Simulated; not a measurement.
# Cs2MnCl4: which magnetic order is lowest, part 2 of 2

Does Cs2MnCl4 prefer parallel or opposed moments?

Plane-wave spin-polarised DFT; first run at PBEsol with U = 4 eV on Mn d; each input names its own settings.

So far, largest site moment (μB): step 2 (order 1, typed as ferro +) 4.48; step 3 (run 2 (antiferro q=(0,0,1/2) +−)) 4.45.

### 4. Run 3 (antiferro q=(0,1/2,0) +−)

Level of this step: PBEsol with U = 4 eV on Mn d; plane-wave spin-polarised DFT, collinear, default PAW files, self-consistent single point.

A self-consistent run from these starting moments shows which magnetic state they lead to.

To compare like with like, the orbital state of the lowest run so far is carried over.

The cell is doubled to 14 atoms to hold this order.

This run holds the same structure in another cell (b 9.240 → 18.480 Å, c 18.480 → 9.240 Å).

Contents of input.yaml:

```yaml
crystal:
  lattice:
    - [-2.570092195, 2.570092195, 8.49526363]
    - [5.14018439, -5.14018439, 16.99052726]
    - [2.570092195, 2.570092195, -8.49526363]
  atoms:
    - { symbol: Cs, position: [0.35680237, 0.178401185, 0.0] }
    - { symbol: Cs, position: [0.35680237, 0.678401185, 0.0] }
    - { symbol: Cs, position: [0.64319763, 0.321598815, 0.0] }
    - { symbol: Cs, position: [0.64319763, 0.821598815, 0.0] }
    - { symbol: Mn, position: [0.0, 0.0, 0.0], spin: 4.5 }
    - { symbol: Mn, position: [0.0, 0.5, 0.0], spin: -4.5 }
    - { symbol: Cl, position: [0.14851581, 0.074257905, 0.0] }
    - { symbol: Cl, position: [0.14851581, 0.574257905, 0.0] }
    - { symbol: Cl, position: [0.85148419, 0.425742095, 0.0] }
    - { symbol: Cl, position: [0.85148419, 0.925742095, 0.0] }
    - { symbol: Cl, position: [0.5, 0.0, 0.5] }
    - { symbol: Cl, position: [0.5, 0.5, 0.5] }
    - { symbol: Cl, position: [0.0, 0.25, 0.5] }
    - { symbol: Cl, position: [0.0, 0.75, 0.5] }
magnetization:
  spin_polarized: true
kpoints:
  mp_grid: { grid: [6, 3, 6] }
hamiltonian:
  xc: pbesol
  hubbard:
    occupation_matrices:
      a2_more:
        matrix:
          - [0.9935, 0.0, 0.0, 0.0, 0.0]
          - [0.0, 0.998, 0.0, 0.0, 0.0]
          - [0.0, 0.0, 0.998, 0.0, 0.0]
          - [0.0, 0.0, 0.0, 0.993, 0.0]
          - [0.0, 0.0, 0.0, 0.0, 0.998]
      a2_less:
        matrix:
          - [0.1037, 0.0, 0.0, 0.0, 0.0]
          - [0.0, 0.0266, 0.0, 0.0, 0.0]
          - [0.0, 0.0, 0.0266, 0.0, 0.0]
          - [0.0, 0.0, 0.0, 0.0893, 0.0]
          - [0.0, 0.0, 0.0, 0.0, 0.0239]
    sites:
      - { site: 4, l: d, u_eff: 4.0, starting_ns: [{ spin: up, occupation_matrix: a2_more }, { spin: down, occupation_matrix: a2_less }] }
      - { site: 5, l: d, u_eff: 4.0, starting_ns: [{ spin: up, occupation_matrix: a2_less }, { spin: down, occupation_matrix: a2_more }] }
    projectors: ortho-atomic
scf:
  occupations: { method: fermi_dirac, width: 0.02 }
  lower_state_search: "off"
checkpoint:
  write: ground.run
  compress: false
  write_wavefunctions: false
  write_every: 100000
```

Started as:

```
$ dft run input.yaml --threads 4 --pin off --max-ram 15360MiB --backend cpu --events-out ev --progress --plain --runs-dir out
```

Numbers of over 12 decimals in the logs are rounded to 6 here.

The log of the run:

```text
[...]
Crystal: 14 atoms, lattice volume = 448.915 Å³
Basis set: ecut = 420 eV, 8809 PW (Γ), FFT grids on a1+a3, a2+2a3, a3
Bands: 80, of which v1, the nominal top of the filled ones, is band 61 counted from 1 (60 counted from 0)
Symmetry: 4 space group operations
[...]
k-points: 34 of 108
[...]
Starting moments: Σ|m| = 9 μB on 2 of 14 sites
[...]
Free energy (F): -38588.473796 eV
[...]
Internal energy: -38588.473796 eV  (E = F + TS)
E sigma→0 (E₀):  -38588.473796 eV
Fermi energy:    5.097682 eV
[...]
--- Specified on-site occupations, and those of the state reported ---
  electrons in the specified blocks: 10.5012 specified, 10.4904 found
[...]
Occupation matrices written to <dir>
[key lines of the parts left out:]
SCF converged after 12 iterations
Magnetization: 0.0000 μB (61.0000 up, 61.0000 down)
```

It took 26 s on 4 threads of Arm Neoverse V1, shared host; peak memory 2.4 GiB.

Site moment by atom:

| atom | site moment (μB) |
| --- | --- |
| Cs1 | 0.00 |
| Cs2 | 0.00 |
| Cs3 | 0.00 |
| Cs4 | 0.00 |
| Mn5 | 4.47 |
| Mn6 | -4.47 |
| Cl7 | 0.02 |
| Cl8 | -0.02 |
| Cl9 | -0.02 |
| Cl10 | 0.02 |
| Cl11 | 0.03 |
| Cl12 | -0.03 |
| Cl13 | 0.00 |
| Cl14 | 0.00 |

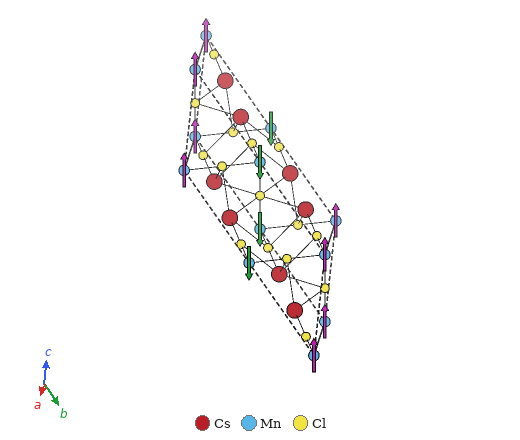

Site moment as arrows, the longest 4.47 μB. Up and down stand for the sign. Arrows give size and sign along the axis of quantisation, drawn up and down the page. The two directions have two colours. Some periodic images of atoms are drawn too.

The run ends antiferromagnetic, with moments up to 4.47 μB, 1.44 meV an atom below the first run in free energy.

### 5. Start 4: ferro +

The same order again, its shells started from the orbital state of the lowest run.

Contents of input.yaml:

```yaml
crystal:
  lattice:
    - [-2.570092195, 2.570092195, 8.49526363]
    - [2.570092195, -2.570092195, 8.49526363]
    - [2.570092195, 2.570092195, -8.49526363]
  atoms:
    - { symbol: Cs, position: [0.35680237, 0.35680237, 0.0] }
    - { symbol: Cs, position: [0.64319763, 0.64319763, 0.0] }
    - { symbol: Mn, position: [0.0, 0.0, 0.0], spin: 4.5 }
    - { symbol: Cl, position: [0.14851581, 0.14851581, 0.0] }
    - { symbol: Cl, position: [0.85148419, 0.85148419, 0.0] }
    - { symbol: Cl, position: [0.5, 0.0, 0.5] }
    - { symbol: Cl, position: [0.0, 0.5, 0.5] }
magnetization:
  spin_polarized: true
kpoints:
  mp_grid: { grid: [6, 6, 6] }
hamiltonian:
  xc: pbesol
  hubbard:
    occupation_matrices:
      a2_more:
        matrix:
          - [0.9935, 0.0, 0.0, 0.0, 0.0]
          - [0.0, 0.998, 0.0, 0.0, 0.0]
          - [0.0, 0.0, 0.998, 0.0, 0.0]
          - [0.0, 0.0, 0.0, 0.993, 0.0]
          - [0.0, 0.0, 0.0, 0.0, 0.998]
      a2_less:
        matrix:
          - [0.1037, 0.0, 0.0, 0.0, 0.0]
          - [0.0, 0.0266, 0.0, 0.0, 0.0]
          - [0.0, 0.0, 0.0266, 0.0, 0.0]
          - [0.0, 0.0, 0.0, 0.0893, 0.0]
          - [0.0, 0.0, 0.0, 0.0, 0.0239]
    sites:
      - { site: 2, l: d, u_eff: 4.0, starting_ns: [{ spin: up, occupation_matrix: a2_more }, { spin: down, occupation_matrix: a2_less }] }
    projectors: ortho-atomic
scf:
  occupations: { method: fermi_dirac, width: 0.02 }
  lower_state_search: "off"
checkpoint:
  write: ground.run
  compress: false
  write_wavefunctions: false
  write_every: 100000
```

The log of the run:

```text
[...]
Crystal: 7 atoms, lattice volume = 224.458 Å³
Basis set: ecut = 420 eV, 4413 PW (Γ), FFT grids on a1+a3, a2+a3, a3
Bands: 40, of which v1, the nominal top of the filled ones, is band 31 counted from 1 (30 counted from 0)
Symmetry: 16 space group operations
[...]
k-points: 30 of 216
[...]
Starting moments: Σ|m| = 4.5 μB on 1 of 7 sites
[...]
Free energy (F): -19294.226840 eV
[...]
Internal energy: -19294.226840 eV  (E = F + TS)
E sigma→0 (E₀):  -19294.226840 eV
Fermi energy:    5.115354 eV
[...]
--- Specified on-site occupations, and those of the state reported ---
  electrons in the specified blocks: 5.2506 specified, 5.2383 found
[...]
Occupation matrices written to <dir>
[key lines of the parts left out:]
SCF converged after 13 iterations
Magnetization: 5.0000 μB (33.0000 up, 28.0000 down)
```

It took 14 s on 4 threads; peak memory 0.92 GiB.

The run ends ferromagnetic, with moments up to 4.48 μB.

It ends on the same state as the earlier run of this order.

### 6. Ranking

Lowest of the starts tried; no proof of the ground state. Ranking, by row:

| typed order | final state | order kept | energy over the lowest (meV an atom) | energy (meV a magnetic atom) | largest moment (μB) | net moment (μB a cell) | atoms |
| --- | --- | --- | --- | --- | --- | --- | --- |
| antiferro q=(0,0,1/2) +- | antiferromagnetic | yes | 0 | 0 | 4.455 | 0 | 14 |
| antiferro q=(0,1/2,0) +- | antiferromagnetic | yes | 1.185 | 8.298 | 4.467 | 0 | 14 |
| ferro + | ferromagnetic | yes | 2.622 | 18.36 | 4.482 | 5 | 7 |

### 7. Check by the couplings

Couplings from a run on the lowest state (constrained moments), the nearest shells, then any above a tenth of the largest J:

```csv
pair,distance (Å),mean J (meV),range within the shell (meV)
Mn–Mn,5.14,-2.43,0
Mn–Mn,7.27,-0.0697,0
Mn–Mn,9.24,-0.00167,0
Mn–Mn,10.28,0.0136,0
```

With E = −Σ J e·e over ordered pairs, summed pair by pair out to 11.49 Å, the orders cost (meV a magnetic atom):

```csv
typed order,self-consistent,from the couplings
"antiferro q=(0,0,1/2) +-",0.0,0.0
"antiferro q=(0,1/2,0) +-",8.3,9.2
ferro +,18.4,19.5
```

### 8. Summary of results

```yaml
lowest_state_found: antiferromagnetic (typed antiferro q=(0,0,1/2) +−)
largest_site_moment_in_that_state: 4.45 μB
net_moment_a_cell_in_that_state: 0 μB
next_state: antiferromagnetic, 8.30 meV a magnetic atom higher
```

Of the runs that finished, the antiferromagnetic state from the start «antiferro q=(0,0,1/2) +−» lies lowest, with moments up to 4.45 μB, 8.3 meV a magnetic atom below the next, another antiferromagnetic state. The moments on Mn change by no more than 1 % between the orders, so they keep their size. The couplings rank the orders as the self-consistent runs do; the largest miss is 1.11 meV, on an order at 18.4 meV.

To bear in mind: Only 3 distinct collinear end states were compared; further patterns, canted and longer-period orders are not in the ranking. The cell is a computed entry of a database, at its computed volume; whether it is the phase that this substance takes at low temperature was not checked, so the results belong to this structure alone. The program's own search for lower states was off in the run that this rests on.

[Logs and program files are shortened in this print: banners, set-up blocks, solver, clock and traceback lines can be left out without a mark of their own.]

[Logs are printed without paths, hosts, clocks, repeated set-up lines and the standing remarks that a program may print on its own settings, such as how far it seeks lower states.]

[Hosts, paths, dates, database ids (printed as entryN), source tags and the programs' standing remarks are cut or masked in the printed files.]

[Where a cell is said to come from a database of computed structures, the database is the Materials Project.]
